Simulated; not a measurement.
## Rb2SnF6: an electron-density study

Space group P-3m1; the calculation finds a residual pressure of about 3 GPa at this fixed cell. The cell comes from a database of computed structures, not from a measurement.

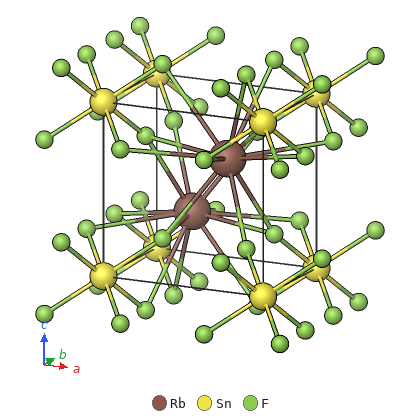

The conventional cell.

The calculation's input:

```
crystal:
  lattice:
    - [6.0307758106, 0.0, 0.0]
    - [-3.0153879053, 5.2228050565, 0.0]
    - [0.0, 0.0, 4.7861967097]
  atoms:
    - { symbol: Rb, position: [0.33333333, 0.66666667, 0.30204338] }
    - { symbol: Rb, position: [0.66666667, 0.33333333, 0.69795662] }
    - { symbol: Sn, position: [0.0, 0.0, 0.0] }
    - { symbol: F, position: [0.84143739, 0.15856261, 0.22785202] }
    - { symbol: F, position: [0.15856261, 0.84143739, 0.77214798] }
    - { symbol: F, position: [0.84143739, 0.68287478, 0.22785202] }
    - { symbol: F, position: [0.15856261, 0.31712522, 0.77214798] }
    - { symbol: F, position: [0.31712522, 0.15856261, 0.22785202] }
    - { symbol: F, position: [0.68287478, 0.84143739, 0.77214798] }
basis:
  ecutwfc: 500
  fft_grid_basis: typed
kpoints:
  mp_grid: { grid: [6, 6, 6] }
hamiltonian:
  xc: pbe
  pseudopotentials: { kind: paw }
scf:
  occupations: { method: gaussian, width: 0.05 }
output:
  forces: true
  stress: true
  eigenvalues: true
  bader: true
  write_density: true
  volumetric_format: npy
  elf: true
```

Command:

```sh
dft run input.yaml --threads 2 --pin off --max-ram 4096MiB --backend cpu --events-out ev --progress --plain --runs-dir out
```

The picture shows the conventional cell (a = 6.03 Å, b = 6.03 Å, c = 4.79 Å, α = 90.00°, β = 90.00°, γ = 120.00°).

These are results of DFT PBE, scalar-relativistic, plane waves, PAW, not measurements.

Core electrons are frozen (PAW), so the maps are meaningful between the atoms, not at the nuclei.

## 1. Bonding charge

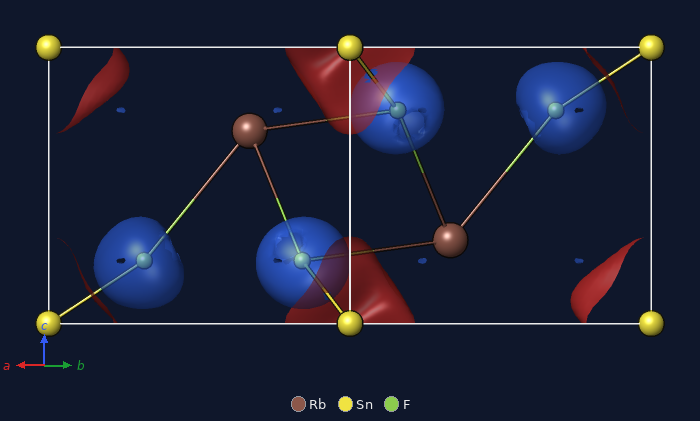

Density of the crystal less the sum of free-atom densities: blue surfaces at +0.06 and red ones at −0.06 e/Å³, in the conventional cell seen along [110] (the regions close to the nuclei are left out). Cores are masked to 1.0 Å (Rb), 0.9 Å (Sn) and 0.6 Å (F).

What does the deformation density say about the bonding?

F–Sn (1.98 Å): Δρ is about zero at the midpoint (close to a masked core, so read it with care).
- F–Rb (2.90 Å): Δρ is −0.009 e/Å³ at the midpoint, so little or no bond charge builds up halfway.
- Over the whole cell, outside the masked cores, the largest gain lies at the edge of the masked core of F, and the largest loss lies at the edge of the masked core of Sn.
- The rearranged charge, half the integral of |Δρ|, is about 0.22 e an atom.
- Bader charges: Rb +0.91, Sn +2.69 and F −0.75 e.

## 2. Taking out a sublattice

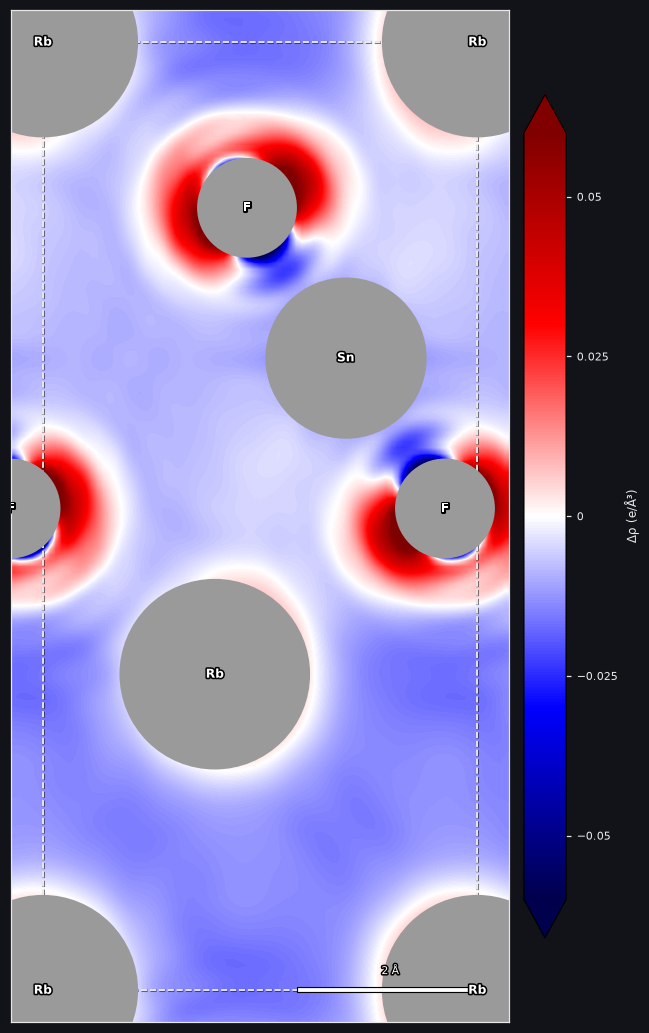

Density of the crystal less the densities of its Rb sublattice and of the rest (Sn and F), each computed alone with the atoms in place (the rest with spin, the Rb sublattice without): a map on the (110) plane of the conventional cell, with grey discs over the atomic cores. Cores are masked to 1.0 Å (Rb), 0.9 Å (Sn) and 0.6 Å (F).

How does charge move when the Rb sublattice is put in?

Over the whole cell, outside the masked cores, the largest gain lies at the edge of the masked core of F, and the largest loss lies at the edge of the masked core of F.
- About 0.4 e is rearranged for each Rb atom.
- By Bader's partition Rb carries +0.91 e, so it gives electrons to the rest.

How much energy binds the Rb sublattice to the rest, with both frozen?

E(crystal) − E(Rb sublattice) − E(rest) is −7.6 eV for each Rb atom (negative: bound). The references are the frozen sublattices, not the elements, so this isn't a formation energy. A moment in a sublattice run without spin would make it less negative.

## 3. Change of volume

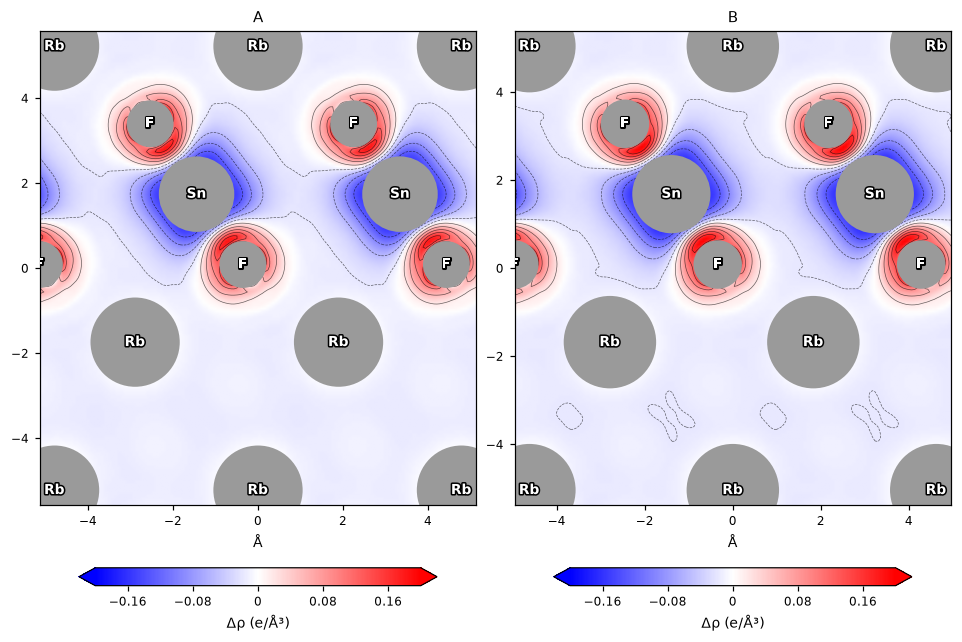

Rb2SnF6: deformation density on the (110) plane of the conventional cell at two volumes, with the same fractional coordinates and one colour scale. Grey discs cover the cores. Panel B has 90 % of the volume of panel A.

How do bonds, bonding charge and pressure respond to this change of volume?

From A to B, F–Rb goes from 2.90 to 2.80 Å, and Δρ at its midpoint from −0.009 to −0.010 e/Å³.
The pressure is 3 GPa in A and 14 GPa in B.
Bader charges in A: Rb +0.91, Sn +2.69 and F −0.75 e; in B: Rb +0.91, Sn +2.76 and F −0.76 e.
The rearranged charge is 0.22 e an atom in A and 0.22 e in B.
The scaled cell isn't relaxed: forces reach 1.8 eV/Å.

## 4. Putting it together

The two pressures give a mean stiffness −ΔP/Δln V of about 100 GPa over this range, with the atoms held at their fractional positions.

Run times: 63 s (base cell), 80 s (the rest), 12 s (sublattice Rb) and 63 s (scaled cell), on 2 threads of Arm Neoverse N1, on a shared host.
